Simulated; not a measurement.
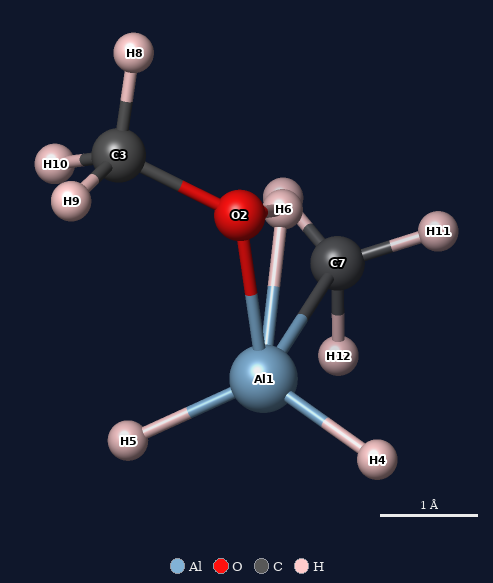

**Figure 1.** The structure (ball-and-stick view, seen at a tilt; atoms are numbered from 1 in the order of the input). Sticks mark near contacts.

Single-point calculation, with input and output: C2H9AlO

- system: C2H9AlO
- method: RKS PBE0-D4/def2-TZVPP

The geometry is a transition state. The reaction was set up to form Al1–C7 and O2–H6 and to break Al1–O2 and H6–C7 (atoms counted from 1 in the order of the input); sticks are drawn by distance alone. The geometry comes from this level: PBE0-D4/def2-TZVP.

**The input**
```yaml
crystal:
  periodic: [false, false, false]
  atoms:
    - {symbol: Al, position_ang: [-0.942571, -0.281012, 0.876731]}
    - {symbol: O, position_ang: [0.531904, 0.780087, 0.461761]}
    - {symbol: C, position_ang: [0.529525, 1.867576, -0.443184]}
    - {symbol: H, position_ang: [-1.025415, -0.701404, 2.400839]}
    - {symbol: H, position_ang: [-2.210090, 0.175417, 0.033369]}
    - {symbol: H, position_ang: [0.617918, -0.319630, -0.009956]}
    - {symbol: C, position_ang: [0.204237, -1.712166, -0.205149]}
    - {symbol: H, position_ang: [1.558449, 2.153258, -0.671030]}
    - {symbol: H, position_ang: [0.020686, 2.719625, 0.012602]}
    - {symbol: H, position_ang: [0.011387, 1.614954, -1.374605]}
    - {symbol: H, position_ang: [0.981176, -2.264008, 0.326649]}
    - {symbol: H, position_ang: [-0.709403, -2.325610, -0.133132]}
    - {symbol: H, position_ang: [0.432197, -1.707188, -1.274894]}
basis:
  gaussian: {orbitals: def2-TZVPP}
hamiltonian: {xc: pbe0, dispersion: d4}
output: {orbitals: {seedname: orbitals}}
```

Run on 4 threads of Arm Neoverse N1, 23 GiB of memory available, shared host.

Launch command:
```bash
dft run in.yaml --threads 4 --pin off --events-out ev --progress --plain --max-ram 9574MiB
```

**The program's output**
```
Functional definition: PBE0
  name "PBE0"
  cite "Adamo & Barone, J. Chem. Phys. 110, 6158 (1999) doi:10.1063/1.478522"
  cite "Perdew, Burke & Ernzerhof, Phys. Rev. Lett. 77, 3865 (1996) doi:10.1103/PhysRevLett.77.3865"
  parent pbe
  parameter a = 0.25
  parameter kappa = 0.804
  parameter beta = 0.06672455060314922
  exchange = (1 - a)*pbe_x(kappa = kappa, mu = beta*pi^2/3) + a*exact_x
  correlation = pbe_c(beta = beta)
1342 factors; their error is unknown
mean field evaluation 1: about -10849.9333 eV, gradient 6.2e1 eV
mean field evaluation 2: about -10846.1867 eV, gradient 7.4e1 eV
mean field evaluation 4: about -10857.9164 eV, gradient 4.4e0 eV
mean field evaluation 8: about -10857.9539 eV, gradient 4.3e-2 eV
mean field evaluation 16: about -10857.9570 eV, gradient 7.7e-5 eV
mean field -10857.95703538 eV, -399.0225612628 hartree, gradient 7.7e-5 eV, S^2 0.000000; 0 other end points of the search recorded, 0 dependent functions left out
reference -10857.95707329 eV, -399.0225626558 hartree; 21, 21 occupied and 240, 240 virtual orbitals, 1342 factors
Total energy: -10858.13819196 eV, -399.0292186439 hartree
```

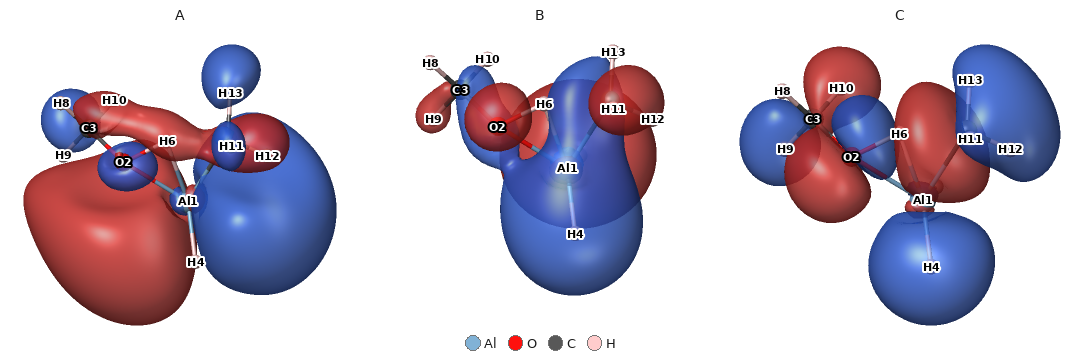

**Figure 2.** Three frontier orbitals at ±0.05 Å⁻³ᐟ² (blue and red are the two phases). B is the HOMO−1 (−7.98 eV). By Hirshfeld shares it lies mainly on H5 (35 %), Al1 (30 %) and H4 (20 %). C is the HOMO (−7.60 eV). It lies mainly on C7 (30 %), O2 (25 %), Al1 (10 %) and H4 (10 %). A is the LUMO (0.21 eV). Its weight (Hirshfeld) is mainly on Al1 (60 %). The HOMO–LUMO gap is 7.81 eV between the orbital energies.

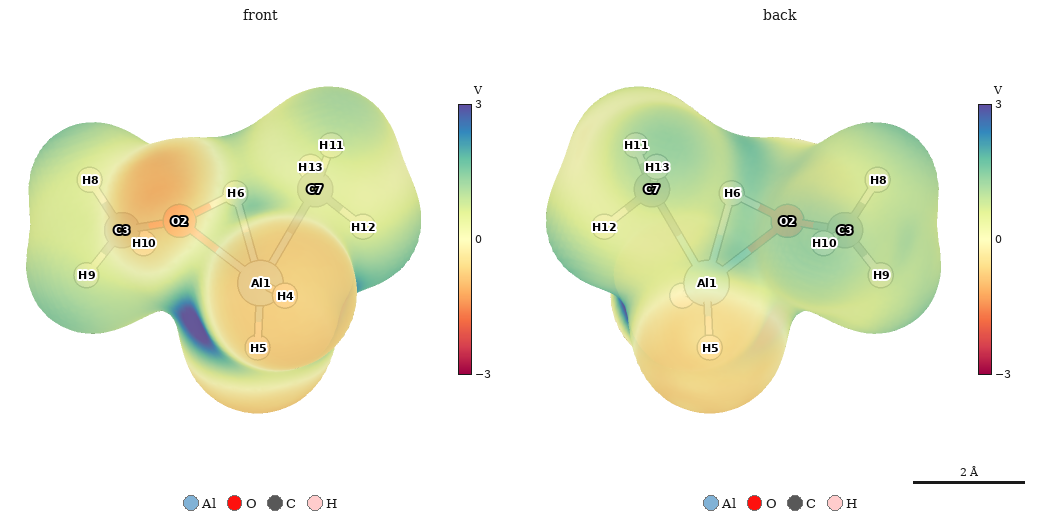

**Figure 3.** The molecular electrostatic potential painted on the density surface at 0.004 e/bohr³, seen at a tilt and from behind; red is negative and blue positive.

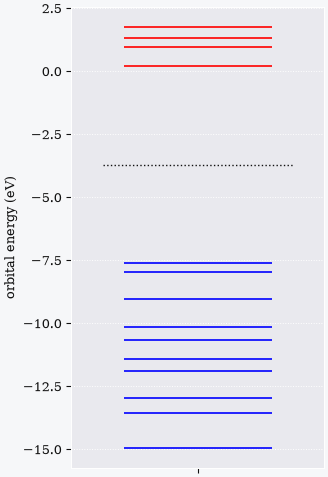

**Figure 4.** Orbital energies near the frontier; the dotted line parts filled from empty levels, and levels within 0.02 eV of each other stand side by side. Highest filled −7.60 eV, lowest empty 0.21 eV, 7.81 eV apart.

**Summary**

| quantity | value |
| --- | --- |
| outcome | converged |
| total energy | −10858.1382 eV |
| mean-field energy | −10857.9571 eV |
| dispersion energy | −0.1811 eV |
| SCF solution under orbital rotations | stable |
| HOMO | −7.60 eV |
| LUMO | 0.21 eV |
| wall time | 4.3 s (CPU time 16 s) |
| peak memory | 0.58 GiB |
